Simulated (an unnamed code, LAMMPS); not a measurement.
## A ladder of settings on amorphous Al2O3 (155 atoms)

One fixed geometry of amorphous Al2O3 (155 atoms) is solved on a ladder of settings. A setting counts as converged where the r.m.s. difference of forces stays under 1 % of the r.m.s. force.

Main program and level: unnamed code; Kohn-Sham DFT, PBE, PAW (set soft_2), plane waves.

**What experiment says.** The mean number of oxygen atoms around aluminium in anodized alumina glass was determined from the peak areas of a solid-state aluminium NMR spectrum (“Structure of alumina glass”, 2022, PMC8752723): number of O about Al 4.73.

## (1) The structure

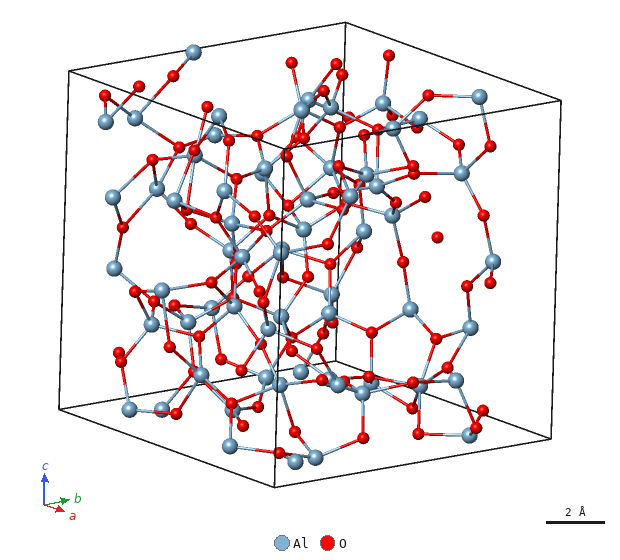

The starting structure, seen slightly off an axis (aluminium light blue, oxygen red). Bonds to atoms that aren't drawn are left out. Some periodic images of atoms are drawn too.

The cell holds 155 atoms: 62 Al and 93 O. Cell: a = 12.259 Å, b = 12.259 Å, c = 12.259 Å, α = 90.0°, β = 90.0°, γ = 90.0°. 155 atoms (62 Al, 93 O) placed at random at 2.85 g/cm³, melted at 5000 K for 10 ps at fixed volume with the Morse and Coulomb pair potential with partial charges (Pedone, Malavasi, Menziani, Cormack and Segre, J. Phys. Chem. B 110, 11780 (2006)). Quenched from 5000 K to 300 K at 20 K/ps and fixed volume, held 5 ps, then minimised at fixed cell.

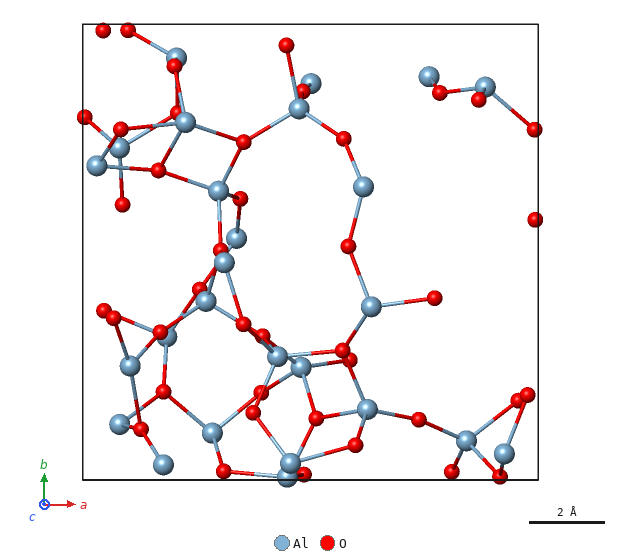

A slice 6 Å thick through the middle of the cell. Bonds to atoms that aren't drawn are left out.

Before any run, some limits are plain. The quench rate of 20 K/ps is orders of magnitude faster than experiment, which tends to freeze in extra defects. The network of bonds at the start is that of the classical potential that made the cell, and needn't be the one that DFT or experiment would give. Only the Γ point is sampled in the main run, in a cell whose shortest periodic width is 12 Å.

## (2) The classical run that made the cell

A classical potential makes the cell, at a small fraction of what the same run would cost in DFT.

This step: classical MD, Morse and Coulomb pair potential with partial charges (Pedone, Malavasi, Menziani, Cormack and Segre, J. Phys. Chem. B 110, 11780 (2006)) (LAMMPS 22 Jul 2025 - Update 4).

Contents of in.lmp:

```
# melt-quench of Al62O93
units metal
atom_style charge
boundary p p p
region box block 0 12.2588 0 12.2588 0 12.2588
create_box 2 box
mass 1 26.9815   # Al
mass 2 15.9990   # O
create_atoms 1 random 62 207889 NULL overlap 1.5 maxtry 2000
create_atoms 2 random 93 207896 NULL overlap 1.5 maxtry 2000
pair_style hybrid/overlay pedone 5.5 coul/long 8.0
pair_coeff * * coul/long
pair_coeff 1 2 pedone 0.361581 1.900442 2.164818 0.9   # Al-O
pair_coeff 2 2 pedone 0.042395 1.379316 3.618701 22   # O-O
set type 1 charge 1.8
set type 2 charge -1.2
kspace_style pppm 1.0e-4
neigh_modify delay 0 every 1 check yes
thermo_style custom step time temp pe press density
thermo_modify norm yes
timestep 0.002
thermo 100
min_style cg
minimize 1e-4 1e-4 200 2000
reset_timestep 0
velocity all create 5000 207890 mom yes dist gaussian
fix lim all nve/limit 0.05
fix lan all langevin 5000 5000 0.2 207891 zero yes
thermo 500
run 1000 post no
unfix lim
unfix lan
thermo 833
fix md all nvt temp 5000 5000 0.2
run 5000 post no
unfix md
thermo 11750
fix md all nvt temp 5000 300 0.2
run 117500 post no
unfix md
thermo 1250
fix md all nvt temp 300 300 0.2
run 2500 post no
unfix md
thermo 100
min_style cg
minimize 0 1e-3 2000 20000
write_dump all custom glass.dump id type xs ys zs modify sort id
```

Run with:

```bash
lmp -in in.lmp -log none -nocite
```

Numbers of over 12 decimals in the logs are rounded to 6 here.

Output:

```text
LAMMPS (22 Jul 2025 - Update 4)
Created orthogonal box = (0 0 0) to (12.2588 12.2588 12.2588)
Created 62 atoms
Created 93 atoms
PPPM initialization ...
  G vector (1/distance) = 0.37146312
  grid = 12 12 12
  estimated relative force accuracy = 9.1490955e-05
   Step          Time           Temp          PotEng         Press         Density
         0   0              0             -3.1034633      632862.84      2.8490279
        74   0.148          0             -13.397482     -73490.278      2.8490279
Loop for 74 steps with 155 atoms
Minimization stats:
  Stopping criterion = energy tolerance
  Energy initial, next-to-last, final =
     -3.10346325888698  -13.3963412040083  -13.3974815443033
  Force two-norm initial, final = 348.62224 2.4883429
  Iterations, force evaluations = 74 86
   Step          Time           Temp          PotEng         Press         Density
         0   0              5000          -13.397482     -15783          2.8490279
       500   1              2122.2475     -13.155406     -60513.94       2.8490279
      1000   2              2089.6168     -13.151688     -44942.868      2.8490279
Loop for 1000 steps with 155 atoms
   Step          Time           Temp          PotEng         Press         Density
[... 2 lines left out ...]
      2499   4.998          5385.0646     -12.747822      31967.643      2.8490279
      3332   6.664          5402.4764     -12.763429      15339.781      2.8490279
      4165   8.33           5181.1542     -12.69428       26357.847      2.8490279
      4998   9.996          4216.3619     -12.648         1383.1932      2.8490279
      5831   11.662         4681.7169     -12.62252      -524.90689      2.8490279
[... 1 line left out ...]
Loop for 5000 steps with 155 atoms
   Step          Time           Temp          PotEng         Press         Density
[... 12 lines left out ...]
Loop for 117500 steps with 155 atoms
   Step          Time           Temp          PotEng         Press         Density
[... 2 lines left out ...]
    125000   250            310.81678     -13.501538     -53586.734      2.8490279
    126000   252            312.35391     -13.510198     -52295.156      2.8490279
Loop for 2500 steps with 155 atoms
   Step          Time           Temp          PotEng         Press         Density
    126000   252            312.35391     -13.510198     -52295.156      2.8490279
    126013   252.026        312.35391     -13.546557     -59990.82       2.8490279
Loop for 13 steps with 155 atoms
Minimization stats:
  Stopping criterion = linesearch alpha is zero
  Energy initial, next-to-last, final =
     -13.5101978081563  -13.5465571955346  -13.5465571955346
  Force two-norm initial, final = 14.697351 0.62719225
  Iterations, force evaluations = 13 59
```

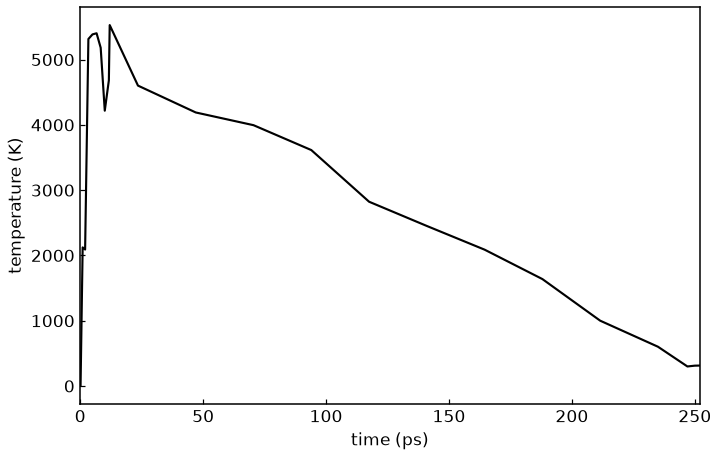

Temperature against time.

## (3) Plane-wave single point

The first run fixes the reference, at a cutoff of 420 eV.

Contents of input.yaml:

```yaml
crystal:
  lattice:
    - [12.2588, 0.0, 0.0]
    - [0.0, 12.2588, 0.0]
    - [0.0, 0.0, 12.2588]
  atoms:
    - { symbol: Al, position: [0.46474, 0.58807, 0.91526] }
    - { symbol: Al, position: [0.10501, 0.7918, 0.02144] }
    - { symbol: Al, position: [0.26863, 0.75905, 0.23732] }
    - { symbol: Al, position: [0.92562, 0.05735, 0.66717] }
    - { symbol: Al, position: [0.29845, 0.63383, 0.50963] }
    - { symbol: Al, position: [0.17729, 0.03316, 0.66246] }
    - { symbol: Al, position: [0.6336, 0.38014, 0.71147] }
    - { symbol: Al, position: [0.70867, 0.62382, 0.9038] }
    - { symbol: Al, position: [0.61645, 0.64337, 0.70892] }
    - { symbol: Al, position: [0.4493, 0.00632, 0.45425] }
    - { symbol: Al, position: [0.83223, 0.27889, 0.00941] }
    - { symbol: Al, position: [0.62489, 0.15499, 0.57243] }
    - { symbol: Al, position: [0.81814, 0.45421, 0.17081] }
    - { symbol: Al, position: [0.17891, 0.23313, 0.00721] }
    - { symbol: Al, position: [0.01776, 0.86024, 0.79504] }
    - { symbol: Al, position: [0.9214, 0.71081, 0.19588] }
    - { symbol: Al, position: [0.47942, 0.24719, 0.37972] }
    - { symbol: Al, position: [0.68616, 0.25738, 0.19418] }
    - { symbol: Al, position: [0.1846, 0.31442, 0.25538] }
    - { symbol: Al, position: [0.08135, 0.1219, 0.41755] }
    - { symbol: Al, position: [0.31089, 0.4769, 0.715] }
    - { symbol: Al, position: [0.27088, 0.39209, 0.47602] }
    - { symbol: Al, position: [0.97617, 0.09267, 0.05693] }
    - { symbol: Al, position: [0.5012, 0.86999, 0.28605] }
    - { symbol: Al, position: [0.47508, 0.81458, 0.56547] }
    - { symbol: Al, position: [0.32818, 0.88524, 0.85261] }
    - { symbol: Al, position: [0.95504, 0.25636, 0.25524] }
    - { symbol: Al, position: [0.60303, 0.37292, 0.96822] }
    - { symbol: Al, position: [0.66398, 0.784, 0.11054] }
    - { symbol: Al, position: [0.79396, 0.80983, 0.76459] }
    - { symbol: Al, position: [0.22575, 0.7847, 0.65318] }
    - { symbol: Al, position: [0.55948, 0.53807, 0.14141] }
    [... 117 atom lines left out ...]
    - { symbol: O, position: [0.39492, 0.3156, 0.47628] }
    - { symbol: O, position: [0.57311, 0.74874, 0.63586] }
    - { symbol: O, position: [0.81922, 0.30449, 0.23213] }
    - { symbol: O, position: [0.44762, 0.48604, 0.20625] }
    - { symbol: O, position: [0.59891, 0.07622, 0.69414] }
    - { symbol: O, position: [0.97676, 0.18652, 0.68677] }
kpoints:
  mp_grid: { grid: [1, 1, 1] }
hamiltonian:
  xc: pbe
scf:
  occupations: { method: fixed }
output:
  forces: true
  stress: true
  populations: true
  dos:
    method: { smearing: { sigma: 0.1 } }
    de: 0.1
    projected: { site_lists: { Al: [Al], O: [O] } }
  eigenvalues: true
  write_density: true
  write_potential: true
  volumetric_format: npy
  elf: true
```

Run with:

```bash
dft run input.yaml --threads 4 --pin off --max-ram 8192MiB --backend cpu --events-out ev --progress --plain --runs-dir out
```

Output:

```text
Engine: dft, x86_64-unknown-linux-gnu
Pseudopotentials: kind: paw
Pseudopotential: Al, paw, valence charge 3, recommended cutoff 420 eV (normal), Al.paw
Pseudopotential: O, paw, valence charge 6, recommended cutoff 420 eV (normal), O.paw
[... 5 lines on functional and potentials left out ...]
Crystal: 155 atoms, lattice volume = 1842.230 Å³
Basis set: ecut = 420 eV, 36041 PW (Γ), exchange–correlation on 180×180×180 points (8 copies of the dense FFT grid, shifted against one another)
Bands: 527, of which v1, the nominal top of the filled ones, is band 372 counted from 1 (371 counted from 0)
Symmetry: 1 space group operations
Space group: P1 (ITA 1), of the structure as read, at distance tolerance 1.2e-4 Å
k-points: 1
[... 5 lines on functional and potentials left out ...]
Initial density: superposition of atomic densities (neutral atoms: chi_scale 0, normalization atom), corrected by the library's trained network
Initial wavefunctions: pseudopotential atomic-orbital guess
Functional: x = pbe(κ = 0.804, μ = 0.219515), c = pbe(β = 0.066725)
SCF iter   1: F=—  HF=-86302.581790 eV  |F-HF|=—  |Δ(HF+E_count)|=         —  Δρ=2.37e-3  dr2=2.17e-1  ethr=1.77e-3  ⟨swp⟩=6.0  Hψ=1912  notcnv=0  defer=151
preconditioner: auto → Resta (q_TF=auto, 2.346 Å⁻¹)  ε∞=3.3  [insulator: Δε(μ)=3.004 eV  Ē_g=15.636 eV  n_scr=388 (ndim 8)  ℏωp=23.6 eV  f_vac=0.095  ε∞_Penn≈3.3  vacuum switching on, ρ_ref=1.8e-2 e/Å³]
SCF iter   2: F=—  HF=-86302.547503 eV  |F-HF|=—  |Δ(HF+E_count)|=   3.43e-2  Δρ=1.30e-3  dr2=4.89e-2  ethr=2.92e-5  ⟨swp⟩=3.0  Hψ=982  notcnv=0  defer=153
SCF iter   3: F=—  HF=-86302.549647 eV  |F-HF|=—  |Δ(HF+E_count)|=   2.14e-3  Δρ=5.92e-4  dr2=9.62e-3  ethr=6.57e-6  ⟨swp⟩=3.0  Hψ=685  notcnv=0  defer=153
SCF iter   4: F=—  HF=-86302.548533 eV  |F-HF|=—  |Δ(HF+E_count)|=   1.11e-3  Δρ=2.01e-4  dr2=6.38e-4  ethr=1.29e-6  ⟨swp⟩=3.0  Hψ=682  notcnv=0  defer=153
SCF iter   5: F=—  HF=-86302.548615 eV  |F-HF|=—  |Δ(HF+E_count)|=   8.23e-5  Δρ=1.18e-4  dr2=1.92e-4  ethr=8.58e-8  ⟨swp⟩=2.0  Hψ=701  notcnv=0  defer=153
SCF iter   6: F=—  HF=-86302.548576 eV  |F-HF|=—  |Δ(HF+E_count)|=   3.91e-5  Δρ=2.28e-5  dr2=6.79e-6  ethr=2.59e-8  ⟨swp⟩=2.0  Hψ=703  notcnv=0  defer=152
SCF iter   7: F=—  HF=-86302.552704 eV  |F-HF|=—  |Δ(HF+E_count)|=   4.13e-3  Δρ=9.63e-6  dr2=1.29e-6  ethr=9.13e-10  ⟨swp⟩=3.0  Hψ=1107  notcnv=0  defer=148
SCF iter   8: F=—  HF=-86302.552705 eV  |F-HF|=—  |Δ(HF+E_count)|=   4.66e-7  Δρ=4.94e-6  dr2=3.39e-7  ethr=1.73e-10  ⟨swp⟩=2.0  Hψ=748  notcnv=0  defer=148
SCF iter   9: F=-86302.552705 eV  HF=-86302.552705 eV  |F-HF|=1.00e-9  |Δ(HF+E_count)|=   2.17e-8  Δρ=1.08e-6  dr2=1.75e-8  ethr=1.34e-11  ⟨swp⟩=27.0  Hψ=5092  notcnv=0
SCF 1 converged in 9 iterations: F = -86302.552705 eV  dr2 = 1.75e-8
  greatest PAW one-centre occupation: 0.863 electrons in one spin orbital (limit 2), on the O atom at site 101 (counted from 0), in its partial waves of l = 0
WARN: The input density's exchange-correlation potential varies sharply where the density is thin. Do not read a vacuum level from v_tot or v_xc, or from such a field of the output density. On a cell that repeats whose density bears no net charge and no dipole along the vacuum's axis use v_es (v_loc + v_h of the components); [...]
SCF converged after 9 iterations
Free energy (F): -86302.552705 eV
Harris-Foulkes:  -86302.552705 eV  (|F-HF|=1.00e-9)
Internal energy: -86302.552705 eV  (E = F + TS)
E sigma→0 (E₀):  -86302.552705 eV
Fermi energy:    5.204622 eV
--- Per-component energies (eV) ---
  E_band       = -1913.281204
  E_kinetic    = 18204.249344
  E_local      = -51851.286792  (includes V_loc(G=0)·N_el)
  E_nonlocal   = 5083.369543
  E_hartree    = 20498.174820
  E_xc         = -9444.515200
  E_vxc        = -10705.466428  (∫ρ·V_xc dr)
  E_paw        = -43762.051833  (= ΣΔE_a)
  E_vpaw       = -3640.736419  (= ΣTr[D̂ρ^β])
  E_aug_tail   = 0.235504  (compensation charges beyond the density's cutoff)
  E_ewald      = -25030.728090
  E_smearing   = -0.000000  (= −TS)
  E_closure    = 0.000000  (closes the sum)
  Σ components = -86302.552705   (vs F -86302.552705, Δ=0.00e0)
--- Forces (eV/Å), atoms counted from 1 ---
  atom   1  Al     0.26752839     0.24307265     0.17861926
  atom   2  Al    -0.08029360    -0.00031651     0.11908145
  atom   3  Al    -0.39131445    -0.29767671     0.00877097
  atom   4  Al    -0.41423938    -0.56780897    -0.28972313
  atom   5  Al    -0.08324917    -0.09703163     0.38190721
  atom   6  Al    -0.01571319    -0.07031700     0.25849964
  atom   7  Al     0.56806218     0.66721176     0.87430835
  atom   8  Al    -0.41878124     0.19507136    -0.68936369
  atom   9  Al     0.34323498    -0.14791899     0.26741266
  atom  10  Al     0.51582239    -0.84469871    -0.59634773
  atom  11  Al     0.31953873     0.25359531     0.17781951
  atom  12  Al     0.04803199    -0.15768384     0.06831521
  atom  13  Al     0.19529487    -0.10181496     0.10774125
  atom  14  Al     0.20556953    -0.27313715     0.36404189
[...]
atom 154  O     -0.33705875    -0.17025550     0.02953554
  atom 155  O      0.31473411     1.02540969     0.17763193
  max |Σ_I F_I| component: 1.87e-4 eV/Å
--- Stress (GPa, compression-positive) ---
        7.732302      -0.547613      -0.260862
       -0.547617       6.048630      -0.241217
       -0.260843      -0.241217       4.466883
  P = ⅓ Tr σ = 6.0826 GPa (60.826 kbar)
--- Band table (eV) ---
  k-point 0: bands = ["-15.1912", "-14.9616", "-14.9500", "-14.8614", [... 511 levels ...], "15.1640", "15.2284", "15.2475", "15.2876", "15.3171", "15.3213", "15.3629", "15.3946", "15.4069", "15.4683", "15.4980", "15.5081"]
--- Löwdin populations: 155 sites ---
  site symbol       q [e]
     0     Al      1.6122
     1     Al      1.6158
     2     Al      1.6023
[...]
154      O      6.8448
  spilling = 0.008513 (of n_electrons = 744.000000)
```

Elapsed: 15 s, on 4 threads of AMD EPYC 9B45 (Zen 5), shared host; peak memory 2.8 GiB; 57 s of CPU time.

Reading the cycles: dr2 is the Hartree energy of the density residual (eV), the measure of convergence; HF is the Harris–Foulkes estimate of the energy, which meets the free energy F at convergence.

The program notes that the exchange-correlation potential is rough where the density is thin.

Numbers from this run:

* free energy: -86302.5527 eV
* free energy per atom: -556.7907 eV/atom
* SCF cycles: 9
* pressure: 6.083 GPa
* r.m.s. force component: 0.4307 eV/Å
* longest force: 1.737 eV/Å
* Fermi energy: 5.205 eV
* gap (highest filled to lowest empty level): 2.717 eV
* spilling of the projection: 0.008513

The r.m.s. force component of 0.43 eV/Å and the pressure of 6.1 GPa set the scale for the differences below.

## (4) K-mesh 2×2×2

Large cells are often run on few k-points; this run checks whether the reference had enough.

input.yaml, the sections that differ from step 3:

```yaml
kpoints:
  mp_grid: { grid: [2, 2, 2] }
output:
  forces: true
  stress: true
  populations: true
  dos:
    method: { smearing: { sigma: 0.15 } }
    de: 0.1
    projected: { site_lists: { Al: [Al], O: [O] } }
  eigenvalues: true
# crystal, hamiltonian, scf: as in step 3
```

Output:

```text
[...]
Crystal: 155 atoms, lattice volume = 1842.230 Å³
Basis set: ecut = 420 eV, 36041 PW (Γ), exchange–correlation on 180×180×180 points (8 copies of the dense FFT grid, shifted against one another)
Bands: 527, of which v1, the nominal top of the filled ones, is band 372 counted from 1 (371 counted from 0)
Symmetry: 1 space group operations
[...]
k-points: 8
[...]
SCF iter   1: F=—  HF=-86302.658907 eV  |F-HF|=—  |Δ(HF+E_count)|=         —  Δρ=2.40e-3  dr2=2.21e-1  ethr=1.77e-3  ⟨swp⟩=5.1  Hψ=15270  notcnv=0  defer=1217
[...]
SCF iter   8: F=—  HF=-86302.618214 eV  |F-HF|=—  |Δ(HF+E_count)|=   4.05e-7  Δρ=5.05e-6  dr2=3.55e-7  ethr=1.76e-10  ⟨swp⟩=2.4  Hψ=5974  notcnv=0  defer=1206
SCF iter   9: F=-86302.618214 eV  HF=-86302.618214 eV  |F-HF|=1.96e-9  |Δ(HF+E_count)|=   3.15e-8  Δρ=9.10e-7  dr2=1.44e-8  ethr=1.34e-11  ⟨swp⟩=21.4  Hψ=28816  notcnv=0
SCF 1 converged in 9 iterations: F = -86302.618214 eV  dr2 = 1.44e-8
[...]
SCF converged after 9 iterations
Free energy (F): -86302.618214 eV
[...]
Internal energy: -86302.618214 eV  (E = F + TS)
E sigma→0 (E₀):  -86302.618214 eV
Fermi energy:    5.206230 eV
[...]
Σ components = -86302.618214   (vs F -86302.618214, Δ=0.00e0)
--- Forces (eV/Å), atoms counted from 1 ---
  atom   1  Al     0.26817514     0.24267899     0.17784139
  atom   2  Al    -0.08037265    -0.00178035     0.11798992
  atom   3  Al    -0.39026346    -0.29866765     0.01062622
  atom   4  Al    -0.41450582    -0.56749370    -0.29177233
[...]
atom 155  O      0.31558102     1.02451401     0.17906228
  max |Σ_I F_I| component: 1.84e-4 eV/Å
--- Stress (GPa, compression-positive) ---
        7.735215      -0.547974      -0.264237
       -0.547979       6.057517      -0.241500
       -0.264218      -0.241500       4.477226
  P = ⅓ Tr σ = 6.0900 GPa (60.900 kbar)
--- Band table (eV; the first three rows and the last of 8) ---
[...]
--- Löwdin populations: 155 sites ---
  site symbol       q [e]
     0     Al      1.6128
     1     Al      1.6162
     2     Al      1.6024
[...]
154      O      6.8448
  spilling = 0.008510 (of n_electrons = 744.000000)
```

The job ended after 2.3 min (4 threads; peak memory 7.3 GiB).

The program notes that it cut back its work space to fit the memory limit.

Forces differ from the reference by 1.4 meV/Å r.m.s., 0.32 % of their size, within a tolerance of 1 %; the energy by -0.42 meV/atom. It took 2.3 min and 9 cycles; the reference's time can't be set against it, since the two runs asked for unlike analyses.

[end of part 1 of 3]

[Logs are printed without paths, hosts, clocks, repeated set-up lines and the standing remarks that a program may print on its own settings, such as how far it seeks lower states.]

[Hosts, paths, dates, database ids (printed as entryN), source tags and the programs' standing remarks are cut or masked in the printed files.]
